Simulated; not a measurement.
**Run report: ZnAg, single-point calculation**

ZnAg (Pm-3m, 2 atoms in the cell), computed with DFT, PBE, PAW with the program's default frozen-core files, fully relativistic files with spin-orbit coupling.

The structure derives from an entry of the Crystallography Open Database. It belongs to a series of runs on one base structure; here: spin-orbit coupling on, PAW files. Figures and captions count atoms from 1; the log counts them from 0 in places.

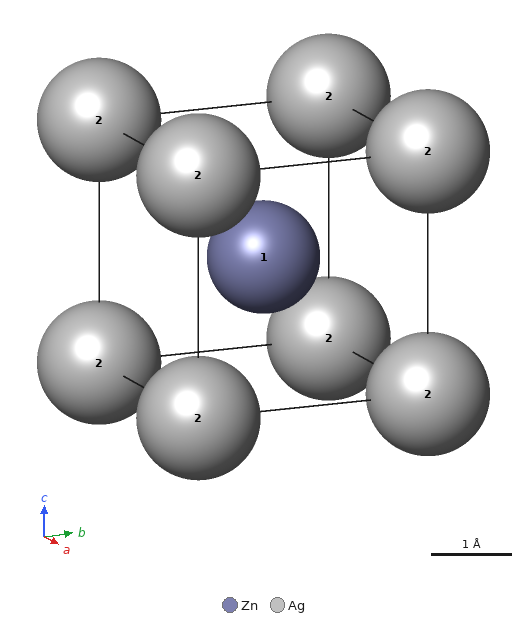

**Figure 1.** The structure (spheres-only view of the cell of the calculation, seen slightly off an axis; atoms are numbered from 1 in the order of the input). An atom can appear more than once, as a periodic image.

The input:
```yaml
crystal:
  lattice:
    - [3.156, 0.0, 0.0]
    - [0.0, 3.156, 0.0]
    - [0.0, 0.0, 3.156]
  atoms:
    - { symbol: Zn, position: [0.5, 0.5, 0.5] }
    - { symbol: Ag, position: [0.0, 0.0, 0.0] }
kpoints:
  mp_grid: { grid: [12, 12, 12] }
  band_path:
    path:
      - [0.0, 0.0, 0.0]
      - [0.0, 0.5, 0.0]
      - [0.5, 0.5, 0.0]
      - [0.0, 0.0, 0.0]
      - [0.5, 0.5, 0.5]
      - [0.0, 0.5, 0.0]
      - [0.5, 0.5, 0.5]
      - [0.5, 0.5, 0.0]
    npoints: 5
scf:
  occupations: { method: fermi_dirac, width: 0.03 }
hamiltonian:
  xc: pbe
  pseudopotentials: { kind: paw_fr }
output:
  forces: true
  stress: true
  eigenvalues: true
  efg: { contact_densities: true }
  write_density: true
  write_potential: true
  elf: true
  volumetric_format: npy
magnetization:
  noncollinear: true
  spin_orbit: true
```

Run on 1 thread of AMD EPYC (Zen 3), 64 GiB of memory available, shared host.

Launch command:
```bash
dft run input.yaml --threads 1 --pin off --max-ram 2048MiB --backend cpu --events-out ev --progress --plain --runs-dir out
```

Log:
```
Engine: dft, x86_64-unknown-linux-gnu
Pseudopotentials: kind: paw_fr
Pseudopotential: Zn, paw_fr, valence charge 12, recommended cutoff 420 eV (normal), Zn.paw#standard-fr
Pseudopotential: Ag, paw_fr, valence charge 19, recommended cutoff 420 eV (normal), Ag.paw#standard-fr
Functional definition: PBE
  parameter kappa = 0.804
  parameter beta = 0.06672455060314922
  exchange = pbe_x(kappa = kappa, mu = beta*pi^2/3)
  correlation = pbe_c(beta = beta)
non-collinear run that drives no moment, with spin-orbit: no starting moment large enough to seed its density (crystal.atoms[].spin), no starting occupations that ask for one, no magnetisation constraint and no magnetic field, so the semilocal B_xc is pinned to zero
Crystal: 2 atoms, lattice volume = 31.435 Å³
Basis set: ecut = 420 eV, 619 PW (Γ), exchange–correlation on 48×48×48 points (8 copies of the dense FFT grid, shifted against one another)
Bands: 40, of which v1, the nominal top of the filled ones, is band 31 counted from 1 (30 counted from 0)
Symmetry: 48 space group operations + 48 with time reversal
Magnetic group: BNS 221.93 (UNI 1595), of the structure as read, at distance tolerance 3.2e-5 Å
k-points: 84 of 1728
Projection manifold: j_resolved (fully-relativistic pseudo-atomic orbitals)
Non-local potential: Zn, projectors of the file, l = 0: 2, l = 1: 4, l = 2: 6, l = 3: 2
Non-local potential: Ag, projectors of the file, l = 0: 3, l = 1: 4, l = 2: 4, l = 3: 2
PAW form: soft (Blöchl's): semilocal exchange-correlation on the pseudo side does not see the compensation charge
PAW one-centre angular grid: Zn, 590 points (default); XC on 64 Gauss nodes
PAW one-centre angular grid: Ag, 590 points (default); XC on 96 Gauss nodes
Initial density: superposition of atomic densities (chi_scale 0.1, normalization cell, long waves kept (reshape's long-wave potential 0.00 eV rms))
Initial wavefunctions: pseudopotential atomic-orbital guess
Functional: x = pbe(κ = 0.804, μ = 0.2195149727645171), c = pbe(β = 0.06672455060314922)
SCF iter   1: F=—  HF=-10912.864236 eV  |F-HF|=—  |Δ(HF+E_count)|=         —  Δρ=9.37e-2  dr2=3.26e0  dr2_m=0.00e0 (ungated)  ethr=3.10e-3  |M|=0.00e0 ∫|m|=0.00e0 μB  |m|>n=0.0e0 m-floor=0.0e0 τ_xc=0.0e0  β_m=0.30  ⟨swp⟩=8.9  Hψ=8875  notcnv=0
preconditioner: auto → none  [metal: Δε(μ)=0.066 eV  Ē_g=12.391 eV  σ=0.030 eV  W_gap=0.45  n_scr=6 (ndim 8)  ℏωp=31.8 eV  f_vac=0.000  D(μ)=0.56/eV (n_scr^D=0)  sad-step TF]
SCF iter   2: F=—  HF=-10912.315472 eV  |F-HF|=—  |Δ(HF+E_count)|=   5.49e-1  Δρ=4.77e-2  dr2=9.07e-1  dr2_m=0.00e0 (ungated)  ethr=3.10e-3  |M|=0.00e0 ∫|m|=0.00e0 μB  |m|>n=0.0e0 m-floor=0.0e0 τ_xc=0.0e0  β_m=0.45  ⟨swp⟩=2.0  Hψ=2574  notcnv=0  defer=312
SCF iter   3: F=—  HF=-10912.097681 eV  |F-HF|=—  |Δ(HF+E_count)|=   2.18e-1  Δρ=1.38e-2  dr2=2.98e-2  dr2_m=0.00e0 (ungated)  ethr=2.93e-3  |M|=0.00e0 ∫|m|=0.00e0 μB  |m|>n=0.0e0 m-floor=0.0e0 τ_xc=0.0e0  β_m=0.60  ⟨swp⟩=2.0  Hψ=2274  notcnv=0  defer=314
SCF iter   4: F=—  HF=-10912.106177 eV  |F-HF|=—  |Δ(HF+E_count)|=   8.50e-3  Δρ=1.06e-2  dr2=2.62e-2  dr2_m=0.00e0 (ungated)  ethr=9.63e-5  |M|=0.00e0 ∫|m|=0.00e0 μB  |m|>n=0.0e0 m-floor=0.0e0 τ_xc=0.0e0  β_m=0.60  ⟨swp⟩=2.7  Hψ=3472  notcnv=0  defer=314
SCF iter   5: F=—  HF=-10912.095727 eV  |F-HF|=—  |Δ(HF+E_count)|=   1.05e-2  Δρ=1.31e-3  dr2=8.07e-4  dr2_m=0.00e0 (ungated)  ethr=8.45e-5  |M|=0.00e0 ∫|m|=0.00e0 μB  |m|>n=0.0e0 m-floor=0.0e0 τ_xc=0.0e0  β_m=0.80  ⟨swp⟩=2.0  Hψ=2786  notcnv=0  defer=312
SCF iter   6: F=—  HF=-10912.095599 eV  |F-HF|=—  |Δ(HF+E_count)|=   1.27e-4  Δρ=1.95e-4  dr2=5.80e-6  dr2_m=0.00e0 (ungated)  ethr=2.60e-6  |M|=0.00e0 ∫|m|=0.00e0 μB  |m|>n=0.0e0 m-floor=0.0e0 τ_xc=0.0e0  β_m=0.80  ⟨swp⟩=1.8  Hψ=2169  notcnv=0  defer=312
SCF iter   7: F=—  HF=-10912.095594 eV  |F-HF|=—  |Δ(HF+E_count)|=   5.66e-6  Δρ=4.12e-5  dr2=4.55e-7  dr2_m=0.00e0 (ungated)  ethr=1.87e-8  |M|=0.00e0 ∫|m|=0.00e0 μB  |m|>n=0.0e0 m-floor=0.0e0 τ_xc=0.0e0  β_m=0.81  ⟨swp⟩=2.2  Hψ=2770  notcnv=0  defer=312
SCF iter   8: F=-10912.095593 eV  HF=-10912.095593 eV  |F-HF|=1.02e-10  |Δ(HF+E_count)|=   1.00e-7  Δρ=2.73e-6  dr2=1.86e-9  dr2_m=0.00e0 (ungated)  ethr=3.23e-10  |M|=0.00e0 ∫|m|=0.00e0 μB  |m|>n=0.0e0 m-floor=0.0e0 τ_xc=0.0e0  ⟨swp⟩=12.1  Hψ=11540  notcnv=0
SCF 1 converged in 8 iterations: F = -10912.095593 eV  dr2 = 1.86e-9
  greatest PAW one-centre occupation: 1.000 electrons in one spin orbital (limit 2), on the Ag atom at site 1 (counted from 0), in its partial waves of l = 0
```

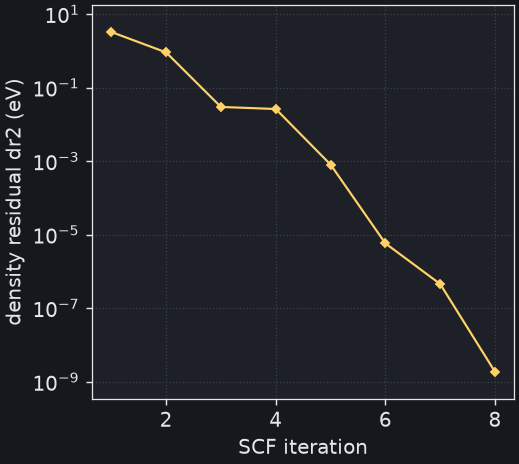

**Figure 2.** Convergence of the self-consistent field: density residual dr2 against the SCF iteration. The residual falls at every step.

```
NSCF: frozen V_eff on 36 k-points
SCF converged after 8 iterations
Magnetization: |M| = 0.0000 μB,  M = (+0.0000, +0.0000, +0.0000) μB
Absolute magnetization: 0.0000 μB (∫|m|)
  site 0: m = (+0.0000, +0.0000, +0.0000) μB, |m| = 0.0000 μB  (R = 1.13 Å)
  site 1: m = (+0.0000, +0.0000, +0.0000) μB, |m| = 0.0000 μB  (R = 1.13 Å)
Free energy (F): -10912.095593 eV
Harris-Foulkes:  -10912.095593 eV  (|F-HF|=1.02e-10)
Internal energy: -10912.094430 eV  (E = F + TS)
E sigma→0 (E₀):  -10912.095012 eV
Entropy (-TS):   -0.001163 eV (-0.582 meV/atom)
Fermi energy:    15.023488 eV
--- Per-component energies (eV) ---
  E_band       = -192.760263
  E_kinetic    = 658.228124
  E_local      = -3761.054173  (includes V_loc(G=0)·N_el)
  E_nonlocal   = 689.505915
  E_hartree    = 1656.098902
  E_xc         = -322.906681
  E_vxc        = -288.025921  (∫ρ·V_xc dr)
  E_paw        = -5728.984514  (= ΣΔE_a)
  E_vpaw       = -803.615192  (= ΣTr[D̂ρ^β])
  E_aug_tail   = -0.000063  (compensation charges beyond the density's cutoff)
  E_ewald      = -4102.981941
  E_smearing   = -0.001163  (= −TS)
  E_closure    = 0.000000  (closes the sum)
  Σ components = -10912.095593   (vs F -10912.095593, Δ=0.00e0)
--- Forces (eV/Å), atoms counted from 1 ---
  atom   1  Zn     0.00000000    -0.00000000     0.00000000
  atom   2  Ag    -0.00000000     0.00000000     0.00000000
  max |Σ_I F_I| component: 6.31e-29 eV/Å
--- Stress (GPa, compression-positive) ---
        2.582504       0.000000       0.000000
        0.000000       2.582504       0.000000
        0.000000       0.000000       2.582504
  P = ⅓ Tr σ = 2.5825 GPa (25.825 kbar)
--- PAW observables at the nuclei: V_zz in 10²¹ V/m², potentials from the cell's mean, atoms counted from 1 ---
  atom   1  Zn V_zz =    +0.000000   η = 0.0000   by run symmetry: forbidden
            electrostatic potential = -3950.251821 V   contact ρ = 166715.134628 e/Å³
  atom   2  Ag V_zz =    -0.000000   η = 0.0000   by run symmetry: forbidden
            electrostatic potential = -7485.385839 V   contact ρ = 950561.121241 e/Å³
--- Band table (eV; the first three rows and the last of 84) ---
  k-point 0: bands = ["-77.5874", "-77.5874", "-44.5893", "-44.5893", "-39.4814", "-39.4814", "-39.4814", "-39.4814", "5.5901", "5.5901", "7.1083", "7.1083", "7.1083", "7.1083", "7.6855", "7.6855", "7.6855", "7.6855", "7.8825", "7.8825", "9.5472", "9.5472", "9.5472", "9.5472", "10.6555", "10.6555", "10.6555", "10.6555", "10.9666", "10.9666", "20.0877", "20.0877", "20.5200", "20.5200", "20.5200", "20.5200", "25.3496", "25.3496", "26.0807", "26.0807"]
  k-point 1: bands = ["-77.5873", "-77.5873", "-44.5897", "-44.5897", "-39.4828", "-39.4828", "-39.4812", "-39.4812", "5.7048", "5.7048", "7.1281", "7.1281", "7.1368", "7.1368", "7.6864", "7.6864", "7.6928", "7.6928", "7.8841", "7.8841", "9.5300", "9.5300", "9.5693", "9.5693", "10.5997", "10.5997", "10.6292", "10.6292", "10.9242", "10.9242", "19.4236", "19.4236", "20.4546", "20.4546", "20.7137", "20.7137", "25.6000", "25.6000", "26.0721", "26.0721"]
  k-point 2: bands = ["-77.5870", "-77.5870", "-44.5909", "-44.5909", "-39.4868", "-39.4868", "-39.4807", "-39.4807", "6.0414", "6.0414", "7.1831", "7.1831", "7.2145", "7.2145", "7.6911", "7.6911", "7.7126", "7.7126", "7.8904", "7.8904", "9.4809", "9.4809", "9.6281", "9.6281", "10.4561", "10.4561", "10.5383", "10.5383", "10.8331", "10.8331", "17.6855", "17.6855", "20.9844", "20.9844", "21.2722", "21.2722", "25.7425", "25.7425", "26.0470", "26.0470"]
  k-point 83: bands = ["-77.5830", "-77.5830", "-44.6079", "-44.6079", "-39.5092", "-39.5092", "-39.5092", "-39.5092", "7.3639", "7.3639", "7.3639", "7.3639", "7.5874", "7.5874", "8.0836", "8.0836", "8.0836", "8.0836", "8.7321", "8.7321", "8.7321", "8.7321", "8.9952", "8.9952", "11.1367", "11.1367", "11.1367", "11.1367", "16.7234", "16.7234", "18.8529", "18.8529", "19.2967", "19.2967", "19.2967", "19.2967", "19.7646", "19.7646", "19.7646", "19.7646"]
```

File rho_z.tsv:
```
# z_ang	rho[e/angstrom^3]	m_x[e/angstrom^3]	m_y[e/angstrom^3]	m_z[e/angstrom^3]	m_norm[e/angstrom^3]
# format = dft-planar-average/11
# lattice	3.156000000	0.000000000	0.000000000
# lattice	0.000000000	3.156000000	0.000000000
# lattice	0.000000000	0.000000000	3.156000000
# sites	2
# site	30	1.578000000	1.578000000	1.578000000
# site	47	0.000000000	0.000000000	0.000000000
0.000000	1.944247e0	0.000000e0	0.000000e0	0.000000e0	0.000000e0
0.131500	1.833462e0	0.000000e0	0.000000e0	0.000000e0	0.000000e0
0.263000	1.541765e0	0.000000e0	0.000000e0	0.000000e0	0.000000e0
0.394500	1.165473e0	0.000000e0	0.000000e0	0.000000e0	0.000000e0
0.526000	8.081112e-1	0.000000e0	0.000000e0	0.000000e0	0.000000e0
0.657500	5.418780e-1	0.000000e0	0.000000e0	0.000000e0	0.000000e0
0.789000	3.939269e-1	0.000000e0	0.000000e0	0.000000e0	0.000000e0
0.920500	3.528563e-1	0.000000e0	0.000000e0	0.000000e0	0.000000e0
1.052000	4.061626e-1	0.000000e0	0.000000e0	0.000000e0	0.000000e0
1.183500	5.922581e-1	0.000000e0	0.000000e0	0.000000e0	0.000000e0
1.315000	9.668304e-1	0.000000e0	0.000000e0	0.000000e0	0.000000e0
1.446500	1.431077e0	0.000000e0	0.000000e0	0.000000e0	0.000000e0
1.578000	1.656171e0	0.000000e0	0.000000e0	0.000000e0	0.000000e0
1.709500	1.431077e0	0.000000e0	0.000000e0	0.000000e0	0.000000e0
1.841000	9.668304e-1	0.000000e0	0.000000e0	0.000000e0	0.000000e0
1.972500	5.922581e-1	0.000000e0	0.000000e0	0.000000e0	0.000000e0
2.104000	4.061626e-1	0.000000e0	0.000000e0	0.000000e0	0.000000e0
2.235500	3.528563e-1	0.000000e0	0.000000e0	0.000000e0	0.000000e0
2.367000	3.939269e-1	0.000000e0	0.000000e0	0.000000e0	0.000000e0
2.498500	5.418780e-1	0.000000e0	0.000000e0	0.000000e0	0.000000e0
2.630000	8.081112e-1	0.000000e0	0.000000e0	0.000000e0	0.000000e0
2.761500	1.165473e0	0.000000e0	0.000000e0	0.000000e0	0.000000e0
2.893000	1.541765e0	0.000000e0	0.000000e0	0.000000e0	0.000000e0
3.024500	1.833462e0	0.000000e0	0.000000e0	0.000000e0	0.000000e0
```

File v_z.tsv:
```
# z_ang	v_es[eV]	v_tot[eV]	b_x[eV]	b_y[eV]	b_z[eV]
# format = dft-planar-average/11
# xc	pbe
# density_cutoff_ev	1680
# datasets	Zn=:simpson_from_first_knot:soft	Ag=:simpson_from_first_knot:soft
# lattice	3.156000000	0.000000000	0.000000000
# lattice	0.000000000	3.156000000	0.000000000
# lattice	0.000000000	0.000000000	3.156000000
# sites	2
# site	30	1.578000000	1.578000000	1.578000000
# site	47	0.000000000	0.000000000	0.000000000
0.000000	6.101515e0	-7.131206e0	0.000000e0	0.000000e0	0.000000e0
0.131500	6.302354e0	-6.822116e0	0.000000e0	0.000000e0	0.000000e0
0.263000	6.893297e0	-5.926009e0	0.000000e0	0.000000e0	0.000000e0
0.394500	7.804567e0	-4.550830e0	0.000000e0	0.000000e0	0.000000e0
0.526000	8.937551e0	-2.883948e0	0.000000e0	0.000000e0	0.000000e0
0.657500	9.913916e0	-1.392119e0	0.000000e0	0.000000e0	0.000000e0
0.789000	1.032012e1	-5.703833e-1	0.000000e0	0.000000e0	0.000000e0
0.920500	1.016412e1	-5.852453e-1	0.000000e0	0.000000e0	0.000000e0
1.052000	9.528055e0	-1.424339e0	0.000000e0	0.000000e0	0.000000e0
1.183500	8.588607e0	-2.764097e0	0.000000e0	0.000000e0	0.000000e0
1.315000	7.687859e0	-4.080852e0	0.000000e0	0.000000e0	0.000000e0
1.446500	7.062934e0	-5.004974e0	0.000000e0	0.000000e0	0.000000e0
1.578000	6.841989e0	-5.332223e0	0.000000e0	0.000000e0	0.000000e0
1.709500	7.062934e0	-5.004974e0	0.000000e0	0.000000e0	0.000000e0
1.841000	7.687859e0	-4.080852e0	0.000000e0	0.000000e0	0.000000e0
1.972500	8.588607e0	-2.764097e0	0.000000e0	0.000000e0	0.000000e0
2.104000	9.528055e0	-1.424339e0	0.000000e0	0.000000e0	0.000000e0
2.235500	1.016412e1	-5.852453e-1	0.000000e0	0.000000e0	0.000000e0
2.367000	1.032012e1	-5.703833e-1	0.000000e0	0.000000e0	0.000000e0
2.498500	9.913916e0	-1.392119e0	0.000000e0	0.000000e0	0.000000e0
2.630000	8.937551e0	-2.883948e0	0.000000e0	0.000000e0	0.000000e0
2.761500	7.804567e0	-4.550830e0	0.000000e0	0.000000e0	0.000000e0
2.893000	6.893297e0	-5.926009e0	0.000000e0	0.000000e0	0.000000e0
3.024500	6.302354e0	-6.822116e0	0.000000e0	0.000000e0	0.000000e0
```

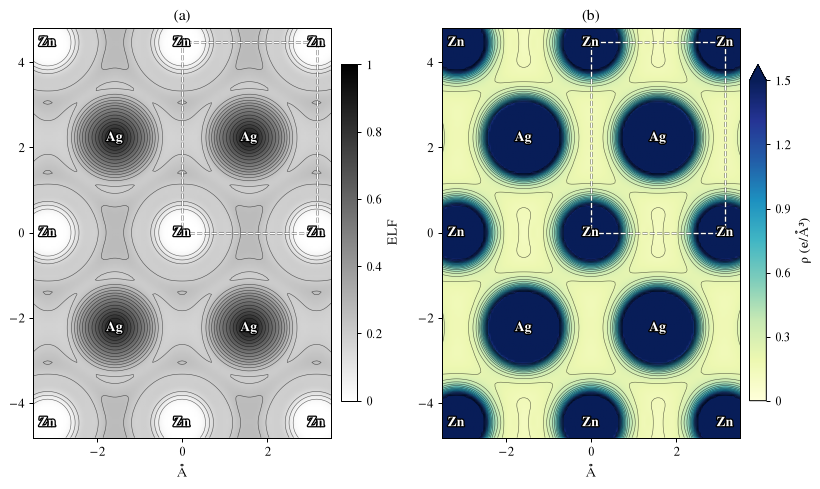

**Figure 3.** (a) electron localisation function; (b) valence charge density (pseudo) on the (110) plane of the conventional cell. The section cuts through Zn and Ag sites. Zn–Ag (2.73 Å): ρ at the midpoint is about 0.24 e/Å³; the ELF is about 0.20 at the midpoint; no localised pair between them. Away from the nuclei the density in this plane falls to 0.12 e/Å³ at its lowest. The strong features right at Ag lie inside the PAW spheres (semicore, d or f shells) and say nothing about bonding. In a PAW calculation such maps are meaningful between the atoms, not at the nuclei.

Results in brief:

```json
{"quantity": "outcome", "value": "converged"}
{"quantity": "space group (tolerance 0.01 Å)", "value": "Pm-3m (221)"}
{"quantity": "electrons treated", "value": "31"}
{"quantity": "free energy", "value": "−10912.0956 eV"}
{"quantity": "Fermi energy", "value": "15.023 eV"}
{"quantity": "net moment of the cell", "value": "0.00 μB"}
{"quantity": "integrated absolute moment", "value": "0.00 μB"}
{"quantity": "pressure", "value": "2.58 GPa"}
{"quantity": "field gradient V_zz (10²¹ V/m²)", "value": "zero at all sites"}
{"quantity": "largest force (length of the vector)", "value": "under 0.001 eV/Å"}
{"quantity": "wall time", "value": "27 s"}
{"quantity": "peak memory", "value": "0.7 GiB"}
```
